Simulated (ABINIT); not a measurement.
# Run report: GaGe₃, optical-spectrum calculation (part 1 of 2)

System: GaGe₃ (Pm-3m, 4 atoms in the cell).
Method: Kohn-Sham DFT of a periodic cell, revPBE, PseudoDojo NC SR PBE v0.5 standard, no spin polarisation (ABINIT 10.8.3).

The structure derives from a Materials Project entry. The geometry was changed: volume scaled by 0.96.

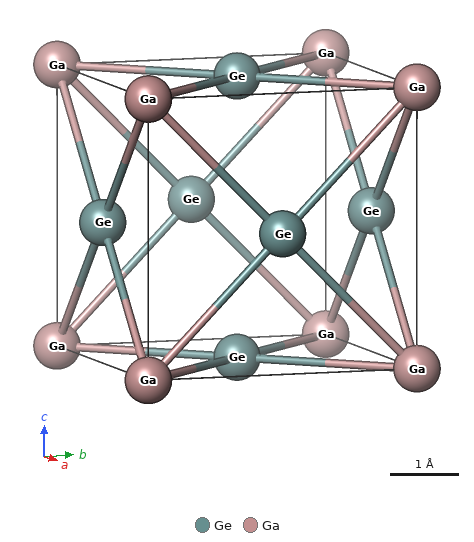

**Figure 1.** The structure (ball-and-stick view of the cell of the calculation, seen slightly off an axis). An atom can appear more than once, as a periodic image.

### Input
```
ndtset 3

pp_dirpath "./"
pseudos "Ge.upf, Ga.upf"

acell 7.9758570788 7.9758570788 7.9758570788
rprim
     1.0000000000     0.0000000000     0.0000000000
     0.0000000000     1.0000000000     0.0000000000
     0.0000000000     0.0000000000     1.0000000000
ntypat 2
znucl 32 31
natom 4
typat 1 1 1 2
chkprim 0
chksymtnons 0
tolsym 1.0e-6
xred
            1/2            1/2            0.0
            1/2            0.0            1/2
            0.0            1/2            1/2
            0.0            0.0            0.0

ecut 40.0

ngkpt 8 8 8
nshiftk 1
shiftk 0.5 0.5 0.5
istwfk *1

ixc 14

occopt 3
tsmear 0.05 eV

nstep 80

iomode 3
prteig 0
prtebands 0

nband1 33
tolvrs1 1.0e-12
prtden1 1
prtwf1 0
kptopt1 1

iscf2 -3
getden2 1
nband2 44
nbdbuf2 4
tolwfr2 1.0e-12
nstep2 120
prtden2 0
kptopt2 1

optdriver3 8
wfk_task3 "wfk_optics_fullbz"
getwfk3 2
nband3 40
kptopt3 1
prtevk3 1
inclvkb3 2
```

### File optic.abi
```
&FILES
 ddkfile_1 = 'runo_DS3_1_EVK.nc',
 ddkfile_2 = 'runo_DS3_2_EVK.nc',
 ddkfile_3 = 'runo_DS3_3_EVK.nc',
 wfkfile = 'runo_DS3_WFK.nc'
/
&PARAMETERS
 broadening = 0.001837,
 domega = 0.002,
 maxomega = 0.8,
 scissor = 0.000000,
 tolerance = 0.002
/
&COMPUTATIONS
 num_lin_comp = 1,
 lin_comp = 11,
 num_nonlin_comp = 0
/
```

Launch command:
```bash
abinit run.abi > log 2>&1
optic optic.abi > optic.log 2>&1
```

### What the program printed
```
.Version 10.8.3 of ABINIT
 DATASET    1 : space group Pm -3 m (#221); Bravais cP (primitive cubic)
================================================================================
 Values of the parameters that define the memory need for DATASET  1.
     intxc =       0    ionmov =       0      iscf =       7    lmnmax =       6
     lnmax =       6     mgfft =      48  mpssoang =       3    mqgrid =    3001
     natom =       4  nloc_mem =       1    nspden =       1   nspinor =       1
    nsppol =       1      nsym =      48    n1xccc =    2501    ntypat =       2
    occopt =       3   xclevel =       2
       mpw =        6150          nfft =      110592          nkpt =          20
================================================================================
================================================================================

 DATASET    2 : space group Pm -3 m (#221); Bravais cP (primitive cubic)
================================================================================
 Values of the parameters that define the memory need for DATASET  2.
     intxc =       0    ionmov =       0      iscf =      -3    lmnmax =       6
     lnmax =       6     mgfft =      48  mpssoang =       3    mqgrid =    3001
     natom =       4  nloc_mem =       1    nspden =       1   nspinor =       1
    nsppol =       1      nsym =      48    n1xccc =    2501    ntypat =       2
    occopt =       3   xclevel =       2
       mpw =        6150          nfft =      110592          nkpt =          20
================================================================================
================================================================================

 DATASET    3 : space group Pm -3 m (#221); Bravais cP (primitive cubic)
================================================================================
 Values of the parameters that define the memory need for DATASET  3.
     intxc =       0    ionmov =       0      iscf =       7    lmnmax =       6
     lnmax =       6     mgfft =      48  mpssoang =       3    mqgrid =    3001
     natom =       4  nloc_mem =       1    nspden =       1   nspinor =       1
    nsppol =       1      nsym =      48    n1xccc =    2501    ntypat =       2
    occopt =       3   xclevel =       2
       mpw =        6150          nfft =      110592          nkpt =          20
================================================================================
================================================================================

--------------------------------------------------------------------------------
------------- Echo of variables that govern the present computation ------------
--------------------------------------------------------------------------------
 -outvars: echo values of preprocessed input variables --------
            acell      7.9758570788E+00  7.9758570788E+00  7.9758570788E+00 Bohr
              amu      7.26100000E+01  6.97230000E+01
          chkprim           0
      chksymtnons           0
             ecut      4.00000000E+01 Hartree
           getden1          0
           getden2          1
           getden3          0
           getwfk1          0
           getwfk2          0
           getwfk3          2
             iscf1          7
             iscf2         -3
             iscf3          7
              ixc          14
           jdtset        1    2    3
         kptrlatt        8    0    0      0    8    0      0    0    8
          kptrlen      6.38068566E+01
            natom           4
            nband1         33
            nband2         44
            nband3         40
           nbdbuf1          0
           nbdbuf2          4
           nbdbuf3          0
           ndtset           3
            ngfft          48      48      48
             nkpt          20
            nstep1         80
            nstep2        120
            nstep3         80
             nsym          48
           ntypat           2
           occopt           3
        optdriver1          0
        optdriver2          0
        optdriver3          8
           prtden1          1
           prtden2          0
           prtden3          1
        prtebands           0
           prteig           0
           prtevk1          0
           prtevk2          0
           prtevk3          1
            prtwf1          0
            prtwf2          1
            prtwf3          1
           shiftk      5.00000000E-01  5.00000000E-01  5.00000000E-01
          spgroup         221
           tolsym      1.00000000E-06
           tolvrs1     1.00000000E-12
           tolvrs2     0.00000000E+00
           tolvrs3     0.00000000E+00
           tolwfr1     0.00000000E+00
           tolwfr2     1.00000000E-12
           tolwfr3     0.00000000E+00
           tsmear      1.83746611E-03 Hartree
            typat      1  1  1  2
         wfk_task1          0
         wfk_task2          0
         wfk_task3          7
           xangst      2.1103209003E+00  2.1103209003E+00  0.0000000000E+00
                       2.1103209003E+00  0.0000000000E+00  2.1103209003E+00
                       0.0000000000E+00  2.1103209003E+00  2.1103209003E+00
                       0.0000000000E+00  0.0000000000E+00  0.0000000000E+00
            xcart      3.9879285394E+00  3.9879285394E+00  0.0000000000E+00
                       3.9879285394E+00  0.0000000000E+00  3.9879285394E+00
                       0.0000000000E+00  3.9879285394E+00  3.9879285394E+00
                       0.0000000000E+00  0.0000000000E+00  0.0000000000E+00
             xred      5.0000000000E-01  5.0000000000E-01  0.0000000000E+00
                       5.0000000000E-01  0.0000000000E+00  5.0000000000E-01
                       0.0000000000E+00  5.0000000000E-01  5.0000000000E-01
                       0.0000000000E+00  0.0000000000E+00  0.0000000000E+00
            znucl       32.00000   31.00000

================================================================================

 chkinp: Checking input parameters for consistency, jdtset=   1.

 chkinp: Checking input parameters for consistency, jdtset=   2.

 chkinp: Checking input parameters for consistency, jdtset=   3.

================================================================================
== DATASET  1 ==================================================================

--- !DatasetInfo
iteration_state: {dtset: 1, }
dimensions: {natom: 4, nkpt: 20, mband: 33, nsppol: 1, nspinor: 1, nspden: 1, mpw: 6150, }
cutoff_energies: {ecut:  40.0, pawecutdg:  -1.0, }
electrons: {nelect:   5.50000000E+01, charge:   0.00000000E+00, occopt:   3.00000000E+00, tsmear:   1.83746611E-03, }
meta: {optdriver: 0, ionmov: 0, optcell: 0, iscf: 7, paral_kgb: 0, }
...

 Exchange-correlation functional for the present dataset will be:
  GGA: revPBE functional - ixc=14
  Zhang and Yang, PRL 80, 890 (1998)

 Real(R)+Recip(G) space primitive vectors, cartesian coordinates (Bohr,Bohr^-1):
 R(1)=  7.9758571  0.0000000  0.0000000  G(1)=  0.1253784  0.0000000  0.0000000
 R(2)=  0.0000000  7.9758571  0.0000000  G(2)=  0.0000000  0.1253784  0.0000000
 R(3)=  0.0000000  0.0000000  7.9758571  G(3)=  0.0000000  0.0000000  0.1253784
 Unit cell volume ucvol=  5.0737853E+02 bohr^3
 Angles (23,13,12)=  9.00000000E+01  9.00000000E+01  9.00000000E+01 degrees

 getcut: wavevector=  0.0000  0.0000  0.0000  ngfft=  48  48  48
         ecut(hartree)=     40.000   => boxcut(ratio)=   2.11382

--- Pseudopotential description ------------------------------------------------
- pspini: atom type   1  psp file is ./Ge.upf
  32.00000  14.00000  171031                  znucl, zion, pspdat
12 -101130 2 -1 1560                          pspcod,pspxc,lmax,lloc,mmax
     nproj     2     2     2

- pspini: atom type   2  psp file is ./Ga.upf
  31.00000  13.00000  171031                  znucl, zion, pspdat
12 -101130 2 -1 1902                          pspcod,pspxc,lmax,lloc,mmax
     nproj     2     2     2

   6.45855342E+03                                ecore*ucvol(ha*bohr**3)
--------------------------------------------------------------------------------

================================================================================

--- !BeginCycle
iteration_state: {dtset: 1, }
solver: {iscf: 7, nstep: 80, nline: 4, wfoptalg: 0, }
tolerances: {tolvrs: 1.00E-12, }
...

     iter   Etot(hartree)      deltaE(h)  residm     vres2
 ETOT  1  -338.09263683935    -3.381E+02 7.128E-01 5.641E+03
 ETOT  2  -343.37484436364    -5.282E+00 1.617E-01 9.238E+03
 ETOT  3  -344.36550852453    -9.907E-01 4.420E-02 1.565E+03
 ETOT  4  -344.50693825854    -1.414E-01 3.303E-02 5.554E+02
 ETOT  5  -344.54719748921    -4.026E-02 1.760E-02 2.462E+02
 ETOT  6  -344.56590371155    -1.871E-02 5.877E-02 9.680E+01
 ETOT  7  -344.57753576600    -1.163E-02 1.034E-02 5.679E+00
 ETOT  8  -344.57825135560    -7.156E-04 1.490E-03 2.766E-01
 ETOT  9  -344.57828858950    -3.723E-05 1.771E-03 8.633E-03
 ETOT 10  -344.57828958400    -9.945E-07 5.627E-04 1.787E-05
 ETOT 11  -344.57828958790    -3.899E-09 5.291E-04 1.756E-06
 ETOT 12  -344.57828958809    -1.971E-10 1.900E-04 2.239E-07
 ETOT 13  -344.57828958812    -2.382E-11 2.459E-04 2.619E-09
 ETOT 14  -344.57828958813    -1.165E-11 1.372E-04 4.040E-10
 ETOT 15  -344.57828958813     2.956E-12 1.558E-04 4.451E-13

 At SCF step   15       vres2   =  4.45E-13 < tolvrs=  1.00E-12 =>converged.

 Cartesian components of stress tensor (hartree/bohr^3)
  sigma(1 1)= -1.17759792E-04  sigma(3 2)=  0.00000000E+00
  sigma(2 2)= -1.17759792E-04  sigma(3 1)=  0.00000000E+00
  sigma(3 3)= -1.17759792E-04  sigma(2 1)=  0.00000000E+00

--- !ResultsGS
iteration_state: {dtset: 1, }
comment   : Summary of ground state results
lattice_vectors:
- [  7.9758571,   0.0000000,   0.0000000, ]
- [  0.0000000,   7.9758571,   0.0000000, ]
- [  0.0000000,   0.0000000,   7.9758571, ]
lattice_lengths: [   7.97586,    7.97586,    7.97586, ]
lattice_angles: [ 90.000,  90.000,  90.000, ] # degrees, (23, 13, 12)
lattice_volume:   5.0737853E+02
convergence: {deltae:  2.956E-12, res2:  4.451E-13, residm:  1.558E-04, diffor: null, }
etotal    :  -3.44578290E+02
entropy   :   0.00000000E+00
fermie    :   2.16891719E-01
cartesian_stress_tensor: # hartree/bohr^3
- [ -1.17759792E-04,   0.00000000E+00,   0.00000000E+00, ]
- [  0.00000000E+00,  -1.17759792E-04,   0.00000000E+00, ]
- [  0.00000000E+00,   0.00000000E+00,  -1.17759792E-04, ]
pressure_GPa:   3.4646E+00
xred      :
- [  5.0000E-01,   5.0000E-01,   0.0000E+00, Ge]
- [  5.0000E-01,   0.0000E+00,   5.0000E-01, Ge]
- [  0.0000E+00,   5.0000E-01,   5.0000E-01, Ge]
- [  0.0000E+00,   0.0000E+00,   0.0000E+00, Ga]
cartesian_forces: # hartree/bohr
- [ -0.00000000E+00,  -0.00000000E+00,  -0.00000000E+00, ]
- [ -0.00000000E+00,  -0.00000000E+00,  -0.00000000E+00, ]
- [ -0.00000000E+00,  -0.00000000E+00,  -0.00000000E+00, ]
- [ -0.00000000E+00,  -0.00000000E+00,  -0.00000000E+00, ]
force_length_stats: {min:   0.00000000E+00, max:   0.00000000E+00, mean:   0.00000000E+00, }
...

 Integrated electronic density in atomic spheres:
 ------------------------------------------------
 Atom  Sphere_radius  Integrated_density
    1        2.00000         11.40771767
    2        2.00000         11.40771767
    3        2.00000         11.40771767
    4        2.00000         10.73759281
================================================================================

 ----iterations are completed or convergence reached----
```
